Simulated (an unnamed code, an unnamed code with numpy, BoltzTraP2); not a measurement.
# NaI: band edges, effective masses and transport, part 3 of 4

Wanted: the gap, valleys, effective masses and constant-relaxation-time transport of NaI.

unnamed code; DFT LDA, scalar-relativistic, plane waves, PAW.

So far. Step 6 (Band mesh and path): On this path the gap is indirect, 2.49 eV, with the valence top between Γ and X and the conduction bottom at Γ. The least direct gap is 2.52 eV. Step 9 (Curvature at the band edges): The refined gap is 2.494 eV, 4 meV under the value on the ground-state mesh, which misses an extremum. Spin–orbit coupling is left out, and with these heavy atoms it can move the edges and change the masses.

## (10) Transport from the interpolated bands

Boltzmann transport with one relaxation time: doping only moves the chemical potential, and τ drops out of the Seebeck and Hall coefficients.

This step: DFT LDA, scalar-relativistic, plane waves, PAW (unnamed code with numpy post-processing).

This step gave:

```yaml
hole_density_of_states_mass_at_300_k: 3.95 m_e, all valleys
electron_density_of_states_mass_at_300_k: 0.263 m_e, all valleys; rough where light
gap_used: 2.494 eV
```

Rigid bands, constant relaxation time; rows that the mesh does not resolve are left out; y agrees with x. Transport, by row, the first 40 of 47 rows:

```
T (K)  doping (cm^-3, + holes)  mu - E_VBM (eV)  S x (uV/K)  S z (uV/K)  sigma/tau x (1/(Ω m s))  sigma/tau z (1/(Ω m s))  kappa_e/tau x (W/(m K s))  kappa_e/tau z (W/(m K s))  S² sigma/tau x (W/(m K² s))  S² sigma/tau z (W/(m K² s))  R_H, B along z (cm³/C)  Lorenz number (1e-8 V²/K²)  conductivity mass (m_e)  minority/majority carriers  mean S with tau ~ 1/DOS (uV/K)
  300                 -1.00e21            3.463       -14.4        -8.9                  6.05e19                  4.48e19                    4.63e14                    3.30e14                      1.25e10                       3.56e9                -0.00565                        2.52                     0.51                    1.30e-59                            17.1
  300                 -3.00e20            3.014       -20.5         -19                  2.37e19                  2.05e19                    1.73e14                    1.49e14                       9.99e9                       7.40e9                 -0.0202                        2.42                    0.373                    1.50e-51                            -6.4
  300                 -1.00e20            2.766       -39.1         -38                  9.25e18                  8.36e18                    6.57e13                    5.93e13                      1.42e10                      1.21e10                  -0.062                        2.37                    0.315                    6.70e-47                           -19.8
  300                 -3.00e19            2.618       -80.6       -79.5                  3.02e18                  2.79e18                    2.01e13                    1.85e13                      1.96e10                      1.76e10                  -0.208                        2.21                    0.287                    6.80e-44                           -50.8
  300                 -1.00e19            2.547      -143.4      -142.6                  1.04e18                  9.72e17                    6.36e12                    5.88e12                      2.14e10                      1.98e10                  -0.624                        2.03                    0.277                    3.30e-42                            -105
  300                 -3.00e18            2.498      -232.5        -232                  3.17e17                  2.96e17                    1.83e12                    1.69e12                      1.71e10                      1.60e10                   -2.08                        1.91                    0.272                    7.00e-41                          -187.9
  300                 -1.00e18            2.465      -322.5        -322                  1.06e17                  9.93e16                    5.98e11                    5.55e11                      1.10e10                      1.03e10                   -6.25                        1.87                    0.271                    7.70e-40                          -275.3
  300                 -1.00e17            2.403      -518.7      -518.3                  1.06e16                  9.95e15                    5.93e10                    5.50e10                       2.87e9                       2.67e9                   -62.5                        1.85                    0.271                    8.50e-38                          -470.2
  300                  1.00e17           0.1961       849.9         843                  5.98e14                  7.91e15                     3.07e9                    3.40e10                       4.32e8                       5.62e9                    57.7                        1.47                    0.928                    8.50e-38                           830.8
  300                  1.00e18           0.1365       651.5       644.6                  5.98e15                  7.91e16                    3.07e10                    3.40e11                       2.54e9                      3.29e10                    5.77                        1.47                    0.929                    8.50e-40                           632.4
  300                  3.00e18            0.108       556.9       549.9                  1.79e16                  2.37e17                    9.23e10                    1.02e12                       5.56e9                      7.17e10                    1.92                        1.47                    0.929                    9.40e-41                           537.8
  300                  1.00e19           0.0765       453.4       446.2                  5.97e16                  7.90e17                    3.08e11                    3.41e12                      1.23e10                      1.57e11                   0.576                        1.48                    0.929                    8.40e-42                           434.3
  300                  3.00e19           0.0471       359.4       351.6                  1.79e17                  2.37e18                    9.30e11                    1.03e13                      2.31e10                      2.93e11                   0.192                        1.49                    0.931                    8.90e-43                           340.2
  300                  1.00e20           0.0122         258       248.2                  5.93e17                  7.85e18                    3.17e12                    3.53e13                      3.95e10                      4.84e11                  0.0571                        1.54                    0.936                    7.00e-44                           238.4
  300                  3.00e20          -0.0274       169.4       155.4                  1.78e18                  2.31e19                    1.01e13                    1.14e14                      5.10e10                      5.58e11                  0.0187                        1.67                    0.951                    5.00e-45                           147.6
  300                  1.00e21          -0.1032          85        67.2                  6.30e18                  7.07e19                    4.08e13                    4.32e14                      4.55e10                      3.19e11                  0.0053                        2.06                     1.02                    8.00e-47                            57.9
  600                 -1.00e21            3.442       -35.3       -18.2                  6.06e19                  4.38e19                    9.99e14                    6.35e14                      7.54e10                      1.45e10                -0.00569                        2.66                    0.512                    5.70e-30                            25.8
  600                 -3.00e20            3.008       -41.2         -38                  2.35e19                  2.03e19                    3.35e14                    2.85e14                      3.99e10                      2.92e10                 -0.0202                        2.37                    0.377                    8.40e-26                           -13.7
  600                 -1.00e20            2.757       -76.3         -74                  9.09e18                  8.18e18                    1.21e14                    1.08e14                      5.30e10                      4.48e10                  -0.062                        2.22                    0.321                    3.30e-23                           -41.7
  600                 -3.00e19              2.6      -142.8      -140.7                  2.93e18                  2.70e18                    3.57e13                    3.23e13                      5.98e10                      5.34e10                  -0.208                        2.02                    0.296                    2.30e-21                           -99.6
  600                 -1.00e19            2.511      -222.8      -220.9                  1.00e18                  9.28e17                    1.15e13                    1.05e13                      4.98e10                      4.53e10                  -0.624                        1.91                    0.288                    3.80e-20                          -174.8
  600                 -3.00e18            2.437      -320.7        -319                  3.04e17                  2.82e17                    3.41e12                    3.10e12                      3.13e10                      2.87e10                   -2.08                        1.86                    0.285                    5.30e-19                          -270.4
  600                 -1.00e18            2.377      -413.7        -412                  1.02e17                  9.43e16                    1.13e12                    1.03e12                      1.74e10                      1.60e10                   -6.25                        1.84                    0.284                    5.10e-18                          -362.5
  600                 -1.00e17            2.256      -611.3      -609.7                  1.02e16                  9.45e15                    1.13e11                    1.03e11                       3.81e9                       3.51e9                   -62.5                        1.83                    0.283                    5.20e-16                          -559.8
  600                  1.00e17           0.4367       926.3       903.9                  6.18e14                  7.24e15                     6.45e9                    5.98e10                       5.30e8                       5.92e9                    54.6                        1.43                    0.997                    5.30e-16                           890.5
  600                  1.00e18           0.3176       727.9       705.5                  6.18e15                  7.24e16                    6.45e10                    5.98e11                       3.28e9                      3.61e10                    5.46                        1.43                    0.997                    5.30e-18                           692.1
  600                  3.00e18           0.2607       633.3       610.9                  1.86e16                  2.17e17                    1.93e11                    1.79e12                       7.44e9                      8.11e10                    1.82                        1.43                    0.997                    5.80e-19                           597.4
  600                  1.00e19           0.1981       529.6       507.1                  6.18e16                  7.24e17                    6.46e11                    5.99e12                      1.73e10                      1.86e11                   0.546                        1.43                    0.997                    5.20e-20                           493.7
  600                  3.00e19           0.1404       435.1       412.5                  1.86e17                  2.17e18                    1.94e12                    1.80e13                      3.51e10                      3.69e11                   0.182                        1.44                    0.999                    5.70e-21                           399.1
  600                  1.00e20           0.0748       332.1         309                  6.20e17                  7.18e18                    6.56e12                    6.08e13                      6.84e10                      6.86e11                  0.0543                        1.46                        1                    4.80e-22                           295.5
  600                  3.00e20           0.0082       239.4       215.2                  1.88e18                  2.12e19                    2.04e13                    1.88e14                      1.07e11                      9.80e11                  0.0179                        1.53                     1.02                    4.40e-23                           201.4
  600                  1.00e21          -0.0902       142.9       117.4                  6.47e18                  6.58e19                    7.60e13                    6.70e14                      1.32e11                      9.07e11                 0.00525                        1.74                     1.07                    2.00e-24                           101.3
  900                 -3.00e20            2.997       -62.4       -56.7                  2.32e19                  1.98e19                    4.90e14                    4.00e14                      9.03e10                      6.38e10                 -0.0203                        2.31                    0.383                    4.20e-17                           -22.2
  900                 -1.00e20             2.74      -109.7        -106                  8.86e18                  7.92e18                    1.69e14                    1.47e14                      1.07e11                      8.90e10                  -0.062                         2.1                     0.33                    3.50e-15                           -64.4
  900                 -3.00e19            2.568      -188.5      -185.3                  2.84e18                  2.58e18                    4.98e13                    4.40e13                      1.01e11                      8.86e10                  -0.208                        1.93                    0.307                    1.10e-13                          -137.8
  900                 -1.00e19            2.457      -274.4      -271.5                  9.65e17                  8.84e17                    1.63e13                    1.45e13                      7.27e10                      6.51e10                  -0.625                        1.86                      0.3                    1.30e-12                          -221.1
  900                 -3.00e18            2.354      -374.9        -372                  2.92e17                  2.68e17                    4.86e12                    4.32e12                      4.10e10                      3.71e10                   -2.08                        1.83                    0.298                    1.70e-11                          -320.5
  900                 -1.00e18            2.267      -468.6      -465.8                  9.75e16                  8.95e16                    1.62e12                    1.44e12                      2.14e10                      1.94e10                   -6.25                        1.82                    0.297                    1.60e-10                          -413.8
  900                 -1.00e17            2.087      -666.6      -663.8                  9.76e15                  8.96e15                    1.62e11                    1.44e11                       4.34e9                       3.95e9                   -62.5                        1.82                    0.297                     1.60e-8                          -611.6
  900                  1.00e17           0.6942       972.6       939.9                  6.36e14                  6.56e15                    1.07e10                    7.41e10                       6.02e8                       5.80e9                    52.5                        1.35                     1.08                     1.60e-8                           921.9
```

Mean of the diagonal. Table of Seebeck coefficient by p-type doping:

```
p-type doping (cm^-3)  300 K (μV/K)  600 K (μV/K)  900 K (μV/K)
               1.0e17           848           919           962
               1.0e18           649           720           763
               3.0e18           555           626           669
               1.0e19           451           522           565
               3.0e19           357           428           470
               1.0e20           255           324           367
               3.0e20           165           231           273
               1.0e21          79.1           134           174
```

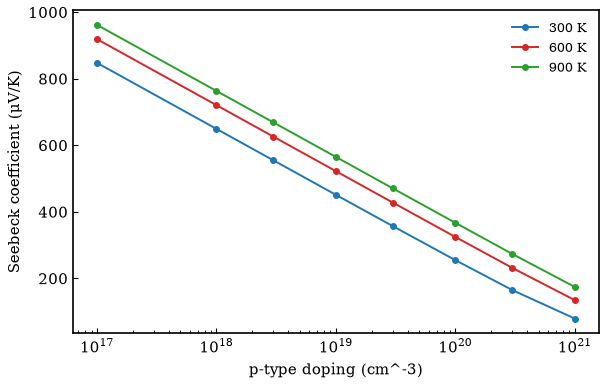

Seebeck coefficient against p-type doping.

The density of states has structure finer than the step of the table below, so its rows give means over 0.25 eV, whole bins alone (the curve runs from -1.5 to 3.98 eV). Peaks (eV: height): -1.060: 6.17, -0.580: 6.29.

The density of states by energy, zero at the valence-band maximum; means over each step:

```csv
energy (eV),density of states (states/eV/cell)
-1.25,4.08
-1.00,5.92
-0.75,4.69
-0.50,4.52
-0.25,2.00
0.00,0.650
0.25,0
0.50,0
0.75,0
1.00,0
1.25,0
1.50,0
1.75,0
2.00,0
2.25,0
2.50,0.0164
2.75,0.0761
3.00,0.135
3.25,0.207
3.50,0.559
3.75,1.28
```

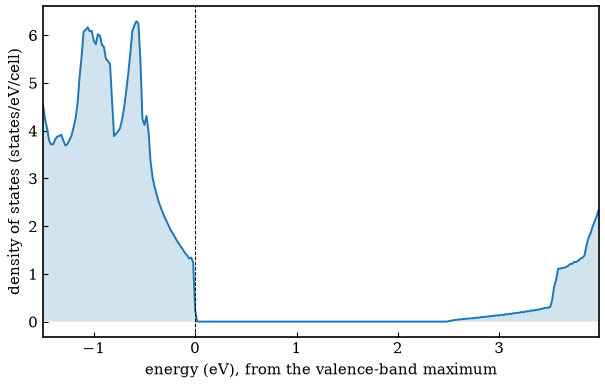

Density of states against energy.

Settings: bands on 16×16×16 points, 2110 star functions (5 a point), sums on 105×105×144; no shift of the gap.

The thermal density-of-states mass of electrons, 0.26 mₑ, agrees with 0.26 mₑ from the curvature and the valley count.

Measured cost of this study's runs, whether or not they are used above (unnamed code, LDA, NaI, 4 atoms, cutoff 420 eV), all on 2 threads of Intel Xeon 6975P-C (Granite Rapids), shared host:

| run | k-mesh | dense mesh | runs | wall time |
| --- | --- | --- | --- | --- |
| SCF | 6×6×6 | – | 1 | 2.6 s |
| cell relaxation | 8×8×8 | – | 1 | 28 s |
| SCF | 8×8×8 | – | 1 | 2.7 s |
| cell relaxation | 10×10×10 | – | 2 | 11 s each |
| SCF, dense-mesh levels and bands, from a saved state | 10×10×10 | 16×16×16 | 1 | 19 s |
| SCF and states at listed k-points, from a saved state | 10×10×10 | – | 3 | 6 to 9.3 s each |

[end of part 3 of 4]

[Launcher and loader lines and one remark on files are left out of these logs.]

[Logs are printed without paths, hosts, clocks, repeated set-up lines and the standing remarks that a program may print on its own settings, such as how far it seeks lower states.]

[Hosts, paths, dates, database ids (printed as entryN), source tags and the programs' standing remarks are cut or masked in the printed files.]
